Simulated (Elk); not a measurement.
# Bands of CrPbO3 in the lowest magnetic state tried

How do the spin channels of CrPbO3 fill?

Calculated with Elk 11.2.3 (patched build); PBE with U = 3.50 eV on Cr d; all-electron APW+lo, Dirac cores, scalar-relativistic bands.

**1. Starting point**

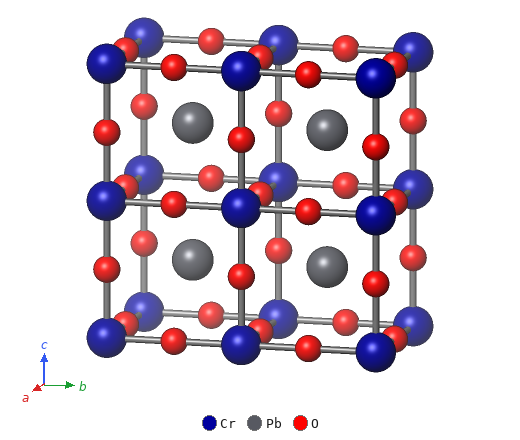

Start, viewed slightly off an axis; chromium blue, lead dark grey, oxygen red. 1×2×2 cells are drawn. Some periodic images of atoms are drawn too.

Coordinates:

```cif
data_structure
_symmetry_space_group_name_H-M 'Pm-3m'
_symmetry_Int_Tables_number 221
_cell_length_a 4.0112
_cell_length_b 4.0112
_cell_length_c 4.0112
_cell_angle_alpha 90.000
_cell_angle_beta 90.000
_cell_angle_gamma 90.000
_cell_volume 64.54
loop_
_atom_site_label
_atom_site_type_symbol
_atom_site_symmetry_multiplicity
_atom_site_Wyckoff_symbol
_atom_site_fract_x
_atom_site_fract_y
_atom_site_fract_z
_atom_site_occupancy
Cr1 Cr 1 a 0.00000 0.00000 0.00000 1
Pb1 Pb 1 b 0.50000 0.50000 0.50000 1
O1 O 3 d 0.00000 0.00000 0.50000 1
```

The cell comes from a database of computed structures and need not be the stable phase.

**2. Ground-state run**

Bands and densities of states are read from a converged potential, so the magnetic state comes first.

This is the lowest of the starts that converged (ferro +).

The last three numbers of an atom's line are a seed field in its sphere. It points against the wanted moment and shrinks by the factor reducebf each loop.

elk.in

```
tasks
  0

xctype
  20

rgkmax
  7.0

nempty
  12

swidth
  0.001837

reducebf
  0.6

epsengy
  1e-05

maxscl
  100

lmaxi
  3

lmaxo
  10

lmaxapw
  10

spinpol
  .true.

sppath
  './'

avec
  7.58006943110 0.00000000000 0.00000000000
  0.00000000000 7.58006943110 0.00000000000
  0.00000000000 0.00000000000 7.58006943110

atoms
  3
  'Cr.in'
  1
  0.0000000000 0.0000000000 0.0000000000   0.000000 0.000000 -0.300000
  'Pb.in'
  1
  0.5000000000 0.5000000000 0.5000000000   0.000000 0.000000 0.000000
  'O.in'
  3
  0.0000000000 0.0000000000 0.5000000000   0.000000 0.000000 0.000000
  0.0000000000 0.5000000000 0.0000000000   0.000000 0.000000 0.000000
  0.5000000000 0.0000000000 0.0000000000   0.000000 0.000000 0.000000

ngridk
  6 6 6

dft+u
  1 1
  1 2 0.128623 0.000000
```

On the command line:

```console
OMP_NUM_THREADS=4 elk
```

Numbers of over 12 decimals in the logs are rounded to 6 here.

The log of the run:

```text
Warning(gndstate): the lowest level lies among the core levels :   -2.490528621      -2.533076409
 is it the species file's wish, or a core state in the basis a second time?
Warning(gndstate): core states of species 2 leak from the muffin-tin :   0.1142361219E-02

--- INFO.OUT ---
┌─────────────────────────┐
│ Elk code version 11.2.3 │
└─────────────────────────┘

All units are atomic (Hartree, Bohr, etc.)

┌─────────────────────────────────────────────────┐
│ Ground-state run starting from atomic densities │
└─────────────────────────────────────────────────┘

Lattice vectors :
   7.580069431       0.000000000       0.000000000
   0.000000000       7.580069431       0.000000000
   0.000000000       0.000000000       7.580069431

Species : 1 (Cr)
 parameters loaded from : Cr.in
 name : chromium
 nuclear charge    :   -24.00000000
 electronic charge :    24.00000000
 atomic mass :    94783.09202
 muffin-tin radius :    2.137162695
 number of radial points in muffin-tin :    993
 inner part over the whole radius :   0.9889239654E-02
 number on inner part of muffin-tin    :    697
 approximate nuclear radius :   0.6987106690E-04
 number of mesh points to nuclear radius :    331
 atomic positions (lattice), magnetic fields (Cartesian) :
  1 :   0.00000000  0.00000000  0.00000000    0.00000000  0.00000000 -0.30000000

Species : 2 (Pb)
 parameters loaded from : Pb.in
 name : lead
 nuclear charge    :   -82.00000000
 electronic charge :    82.00000000
 atomic mass :    377702.4943
 muffin-tin radius :    2.800000000
 number of radial points in muffin-tin :   1393
 inner part over the whole radius :   0.9993555083E-02
 number on inner part of muffin-tin    :   1001
 approximate nuclear radius :   0.1047603524E-03
 number of mesh points to nuclear radius :    525
 atomic positions (lattice), magnetic fields (Cartesian) :
  1 :   0.50000000  0.50000000  0.50000000    0.00000000  0.00000000  0.00000000

Species : 3 (O)
 parameters loaded from : O.in
 name : oxygen
 nuclear charge    :   -8.000000000
 electronic charge :    8.000000000
 atomic mass :    29165.12205
 muffin-tin radius :    1.602872021
 number of radial points in muffin-tin :    593
 inner part over the whole radius :   0.9827933809E-02
 number on inner part of muffin-tin    :    406
 approximate nuclear radius :   0.5115538663E-04
 number of mesh points to nuclear radius :    174
 atomic positions (lattice), magnetic fields (Cartesian) :
  1 :   0.00000000  0.00000000  0.50000000    0.00000000  0.00000000  0.00000000
  2 :   0.00000000  0.50000000  0.00000000    0.00000000  0.00000000  0.00000000
  3 :   0.50000000  0.00000000  0.00000000    0.00000000  0.00000000  0.00000000

Total number of atoms per unit cell :    5
Total muffin-tin volume :    184.5903698
 ratio of muffin-tin to unit cell volume :   0.4238278479

Spin treatment :
 spin-polarised
 global magnetic field (Cartesian) :    0.000000000       0.000000000       0.000000000
 collinear magnetisation in z-direction

Number of Bravais lattice symmetries :   48
Number of crystal symmetries         :   48
Crystal has inversion symmetry
Real symmetric eigensolver will be used

k-point grid :      6     6     6
k-point offset :    0.000000000       0.000000000       0.000000000
k-point set is reduced with full crystal symmetry group
Total number of k-points :       20

Muffin-tin radius times maximum |G+k| :    7.000000000
 using average radius
Maximum |G+k| for APW functions       :    3.591298435
Maximum (1/2)|G+k|²                   :    6.448712225
Maximum |G| for potential and density :    12.00000000
Constant for pseudocharge density :    8
 order of it for each species :   15  15  15
 order of it for pair densities of each species (exact exchange by exxq0 0: 19) :   12  15   5
Radial integration step length :    1

G-vector grid sizes :     30    30    30
Number of G-vectors :    12797

Maximum angular momentum used for
 APW functions            :   10
 outer part of muffin-tin :   10
 inner part of muffin-tin :    3

Number of empty states         :     60
Total number of valence states :    168
Total number of core states    :     84

Third-order local-orbitals added for an l without core states : T
Total number of local-orbitals :     62

Exchange-correlation functional :     20     0     0
 Perdew-Burke-Ernzerhof, Phys. Rev. Lett. 77, 3865 (1996)
 gradient requirement :    1
 generalised gradient approximation (GGA)

DFT+U calculation
 fully localised limit (FLL)
 see Phys. Rev. B 52, R5467 (1995)
 species : 1 (Cr), l = 2, U =   0.12862300, J =   0.00000000

Smearing type :    3
 Fermi-Dirac
Smearing width :   0.1837000000E-02
Effective electronic temperature (K) :    580.0787206

Mixing type :    3
 Broyden mixing, J. Phys. A: Math. Gen. 17, L317 (1984)

Kohn-Sham potential initialised from atomic data

┌──────────────────────────────┐
│ Self-consistent loop started │
└──────────────────────────────┘

┌─────────────────┐
│ Loop number : 1 │
└─────────────────┘

Energies :
 Fermi                       :     0.186185
 sum of occupied eigenvalues :     -13680.284414527
 electron kinetic            :      25652.546196284
 core electron kinetic       :      25379.435947782
 Coulomb                     :     -47393.296622555
 Coulomb potential           :     -38733.305560132
 nuclear-nuclear             :     -1783.6553794874
 electron-nuclear            :     -52517.541909719
 Hartree                     :      6907.9006666517
 Madelung                    :     -28026.643842489
 xc potential                :     -599.45514831154
 xc effective B-field        :    -0.65829307245151E-01
 external B-field            :      0.000000
 exchange                    :     -457.68171910020
 correlation                 :     -6.915204
 DFT+U                       :     0.53194459613656E-01
 electron entropic           :    -0.98045487301887E-03
 total energy                :     -22205.295135585
 (external B-field energy excluded from total)

Density of states at Fermi energy :    86.97607764
 (states/Hartree/unit cell)

Estimated indirect band gap :   0.9100574050E-03
 from k-point 9 to k-point 13
Estimated direct band gap   :   0.4060025801E-02
 at k-point 7

Charges :
 core                        :    84.00000000
 valence                     :    46.00000000
 interstitial                :    6.491368277
 muffin-tins (core leakage)
  species : 1 (Cr)
   atom 1                    :    20.35155807     ( -0.2163460557E-06)
  species : 2 (Pb)
   atom 1                    :    79.79826023     (  0.1234179907E-02)
  species : 3 (O)
   atom 1                    :    7.786271142     ( -0.1679017738E-06)
   atom 2                    :    7.786271142     ( -0.1679017738E-06)
   atom 3                    :    7.786271142     ( -0.1679017738E-06)
 total in muffin-tins        :    123.5086317
 total calculated charge     :    129.9987745
 total charge                :    130.0000000
 error                       :   0.1225509153E-02

Moments :
 interstitial                :   0.2860971703
 muffin-tins
  species : 1 (Cr)
   atom 1                    :    1.520080742
  species : 2 (Pb)
   atom 1                    :   0.3258259033E-01
  species : 3 (O)
   atom 1                    :   0.1043881819E-01
   atom 2                    :   0.1043881819E-01
   atom 3                    :   0.1043881819E-01
 total in muffin-tins        :    1.583979787
 total moment                :    1.870076957

[... earlier loops left out ...]

┌──────────────────┐
│ Loop number : 25 │
└──────────────────┘

Energies :
 Fermi                       :     0.197546
 sum of occupied eigenvalues :     -13669.633878540
 electron kinetic            :      25657.987576151
 core electron kinetic       :      25378.103411027
 Coulomb                     :     -47398.750608089
 Coulomb potential           :     -38720.613649984
 nuclear-nuclear             :     -1783.6553794874
 electron-nuclear            :     -52540.901488019
 Hartree                     :      6925.8062594167
 Madelung                    :     -28038.443783097
 xc potential                :     -606.85929412287
 xc effective B-field        :    -0.148511
 external B-field            :      0.000000
 exchange                    :     -457.69375854146
 correlation                 :     -6.937670
 DFT+U                       :     0.140039
 electron entropic           :    -0.93678583250211E-03
 total energy                :     -22205.255358395
 (external B-field energy excluded from total)

Density of states at Fermi energy :    85.14383926
 (states/Hartree/unit cell)

Estimated indirect band gap :   0.9978543546E-03
 from k-point 7 to k-point 18
Estimated direct band gap   :   0.3026017921E-02
 at k-point 16

Charges :
 core                        :    84.00000000
 valence                     :    46.00000000
 interstitial                :    6.785057050
 muffin-tins (core leakage)
  species : 1 (Cr)
   atom 1                    :    21.93460375     ( -0.2163836061E-06)
  species : 2 (Pb)
   atom 1                    :    80.00630830     (  0.1142361219E-02)
  species : 3 (O)
   atom 1                    :    7.091343635     ( -0.1646803169E-06)
   atom 2                    :    7.091343635     ( -0.1646803169E-06)
   atom 3                    :    7.091343635     ( -0.1646803169E-06)
 total in muffin-tins        :    123.2149430
 total calculated charge     :    129.9988628
 total charge                :    130.0000000
 error                       :   0.1137168388E-02

Moments :
 interstitial                :   0.1029906874
 muffin-tins
  species : 1 (Cr)
   atom 1                    :    2.419901444
  species : 2 (Pb)
   atom 1                    :  -0.3709864454E-01
  species : 3 (O)
   atom 1                    :  -0.1614970637
   atom 2                    :  -0.1614970637
   atom 3                    :  -0.1614970637
 total in muffin-tins        :    1.898311608
 total moment                :    2.001302296

┌──────────────────────────────┐
│ Self-consistent loop stopped │
└──────────────────────────────┘

Warning : the lowest level lies among the core levels :   -2.490528621      -2.533076409

Warning : core states of species 2 leak from the muffin-tin :   0.1142361219E-02

Wrote STATE.OUT
```

Run time: 27 min. Hardware: 4 threads of Intel Xeon at 2.50GHz (Skylake/Cascade Lake), shared host; peak memory 0.73 GiB; 1.5 h of CPU time.

Spin moment in the muffin-tin sphere by atom:

```tsv
atom	spin moment in the muffin-tin sphere (μB)
Cr1	2.42
Pb2	-0.04
O3	-0.16
O4	-0.16
O5	-0.16
```

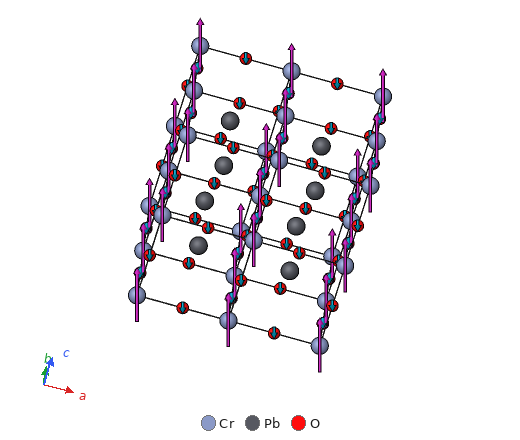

Spin moment in the muffin-tin sphere as arrows, the longest 2.42 μB. Up and down stand for the sign. Arrows give size and sign along the axis of quantisation, drawn up and down the page. Each arrow also spans its atom, so small moments look longer than they are. The two directions have two colours. 2×2×2 cells are drawn. Some periodic images of atoms are drawn too.

Read from the output:

| Quantity | Value |
| --- | --- |
| density of states at the Fermi level | 3.129 states/eV/cell |
| moment between the spheres | 0.1030 μB |
| magnetization | 2.001 μB |
| final state | ferromagnetic |

**3. Bands and density of states**

The potential is kept. Point names follow a standard table for this cell's lattice and can differ from other conventions. The density of states is interpolated from the levels on the mesh (so its value at the Fermi level can differ from the smeared one of the ground-state run), and the bands are solved anew along a path of special points.

Changes to elk.in since step 2:

```diff
@@ -1,3 +1,7 @@
 tasks
-  0
+  10
+  20
+  15
+  33
+  73
 
@@ -48,3 +52,3 @@
   1
-  0.0000000000 0.0000000000 0.0000000000   0.000000 0.000000 -0.300000
+  0.0000000000 0.0000000000 0.0000000000   0.000000 0.000000 -0.000300
   'Pb.in'
@@ -64 +68,22 @@
   1 2 0.128623 0.000000
+
+wplot
+  300 60 1
+  -0.35000 0.25000
+
+plot1d
+  7 84
+  0.00000000 0.00000000 0.00000000
+  0.00000000 0.50000000 0.00000000
+  0.50000000 0.50000000 0.00000000
+  0.00000000 0.00000000 0.00000000
+  0.50000000 0.50000000 0.50000000
+  0.00000000 0.50000000 0.00000000
+  0.50000000 0.50000000 0.50000000
+
+plot3d
+  0 0 0
+  1 0 0
+  0 1 0
+  0 0 1
+  21 21 21
```

On the command line:

```console
OMP_NUM_THREADS=4 elk
```

The log of the run:

```text
┌─────────────────────────────────┐
│ Elk code version 11.2.3 started │
└─────────────────────────────────┘

Info(readinput): the functional depends on the density's gradient
 muffin-tin radial points multiplied by    2.00000
 (not where nrmtscf is given)

┌───────────────────┐
│ Current task : 10 │
└───────────────────┘
Info(checkmt): changed muffin-tin radius of species 1 (Cr) from   2.4000 to   2.1372
Info(checkmt): changed muffin-tin radius of species 3 (O) from   1.8000 to   1.6029

Info(writedos):
 Total density of states written to TDOS.OUT

 Partial density of states written to PDOS_Sss_Aaaaa.OUT
 for all species and atoms

 Spin-quantisation axis :    0.000000000       0.000000000       1.000000000

 Eigenvalues of a random matrix symmetrised with the site
 symmetries in the Yₗₘ basis written to ELMIREP.OUT for all
 species and atoms. Degenerate eigenvalues correspond to
 irreducible representations of each site symmetry group

 Interstitial density of states written to IDOS.OUT

 Fermi energy is at zero in plots

 DOS units are states/Hartree/unit cell

┌───────────────────┐
│ Current task : 20 │
└───────────────────┘

Info(bandstr):
 Band structure plot written to BAND.OUT

 Fermi energy is at zero in plot

 Vertex location lines written to BANDLINES.OUT

┌───────────────────┐
│ Current task : 15 │
└───────────────────┘

Info(writelsj):
 muffin-tin L, S and J expectation values written to LSJ.OUT

┌───────────────────┐
│ Current task : 33 │
└───────────────────┘

Info(rhoplot): 3D density plot written to RHO3D.OUT

┌───────────────────┐
│ Current task : 73 │
└───────────────────┘

Info(vecplot):
 3D magnetisation density written to MAG3D.OUT

┌──────────────────┐
│ Elk code stopped │
└──────────────────┘
```

Run time: 6.6 min. Hardware: 4 threads; peak memory 1.4 GiB; 23 min of CPU time.

Electronic bands along the path, in eV, zero at the Fermi level; # counts the bands kept:

```tsv
point	up #10	up #11	up #12	up #13	down #7	down #8	down #9	down #10
Γ	-1.10	-0.86	-0.86	-0.86	-1.37	-1.11	-1.11	-1.11
X	-0.74	-0.05	-0.05	0.06	-1.58	-1.01	-1.01	-0.16
M	-0.03	0.15	0.15	0.71	-2.18	-2.18	-1.32	-0.33
Γ	-1.10	-0.86	-0.86	-0.86	-1.37	-1.11	-1.11	-1.11
R	-0.45	-0.07	-0.07	-0.07	-3.77	-0.37	-0.37	-0.37
X	-0.74	-0.05	-0.05	0.06	-1.58	-1.01	-1.01	-0.16
R	-0.45	-0.07	-0.07	-0.07	-3.77	-0.37	-0.37	-0.37
```

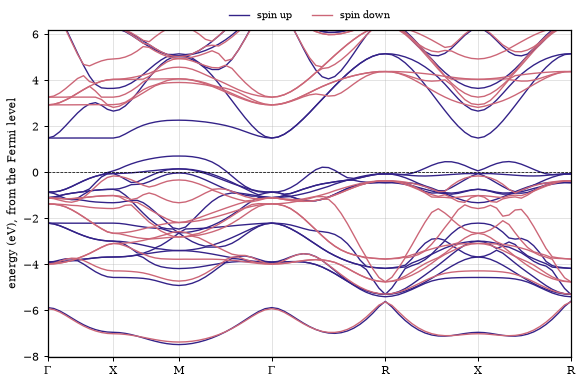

Electronic bands along the path; the two colours are the two spins.

The density of states has structure finer than the step of the table below, so its rows give means over 1 eV, whole bins alone (the curve runs from -9.52 to 6.75 eV). Peaks (eV: height): up -3.7: 4.35, -3.1: 3.86, -0.4: 4.74, -0.1: 4.55; down -3.7: 4.08, -1.1: 5.68, -0.7: 3.26, 4.0: 4.78; Cr1 d up -3.7: 1.15, -3.1: 1.30, -0.1: 1.49, 0.3: 0.642; Cr1 d down -3.8: 0.428, 4.0: 3.38, 5.2: 0.896, 5.7: 0.812; Pb2 p up 4.4: 0.528, 6.2: 1.32.

The density of states by energy, zero at the Fermi level; means over each step; 7 of 8 lines; values in states/eV/cell:

```tsv
energy (eV)	up	down	Cr1 d up	Cr1 d down	Pb2 p up	Pb2 p down	O3 p up
-8	4.4e-4	0	2.2e-5	0	0	0	1.6e-5
-7	0.950	0.951	0.0299	0.00801	0.00248	0.00229	0.0340
-6	0.0496	0.0489	6.6e-4	2.2e-4	2.2e-4	2.6e-4	0.00112
-5	0.739	0.304	0.122	0.0138	0.0167	0.00154	0.107
-4	2.79	2.32	0.710	0.219	0.0664	0.0744	0.377
-3	2.09	1.78	0.770	0.135	0.0126	0.0556	0.237
-2	0.851	1.65	0.288	0.0928	0.0265	0.0361	0.105
-1	2.53	2.79	0.456	0.0477	0.0608	0.0239	0.455
0	2.93	0.165	0.845	5.4e-4	0.0395	4.8e-4	0.485
1	0.0686	0	0.0255	0	3.5e-4	0	0.00920
2	0.549	0	0.440	0	7.5e-4	0	0.0156
3	0.630	0.867	0.411	0.635	0.0188	0.0426	0.0353
4	1.01	3.42	0.370	2.38	0.198	0.239	0.0692
5	1.08	1.51	0.182	0.560	0.361	0.355	0.0822
6	1.59	2.08	0.00790	0.412	0.802	0.790	0.109
```

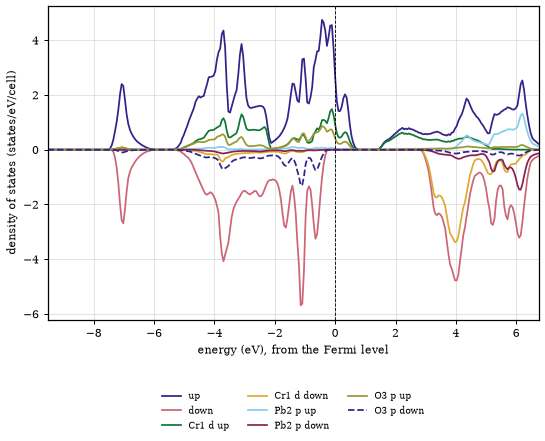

Density of states against energy. Down spins are drawn negative.

**4. Summary of results**

```
state          : ferromagnetic
largest moment : 2.42 μB
```

Right at the Fermi level (the table gives means over its steps) the density of states is 2.7 states/eV a cell for spin up and 0 for spin down: one channel has a gap there. Within the window shown, the centres of the Cr1 d states of the two spins lie 3.9 eV apart, a rough measure of the splitting of the spins, to which the U adds. The state is the lowest of the starts that converged; no opposed start was among them. These are Kohn–Sham levels without spin–orbit coupling.

[Logs and program files are shortened in this print: banners, set-up blocks, solver, clock and traceback lines can be left out without a mark of their own.]

[Logs are printed without paths, hosts, clocks, repeated set-up lines and the standing remarks that a program may print on its own settings, such as how far it seeks lower states.]

[Hosts, paths, dates, database ids (printed as entryN), source tags and the programs' standing remarks are cut or masked in the printed files.]

[Where a cell is said to come from a database of computed structures, the database is the Materials Project.]
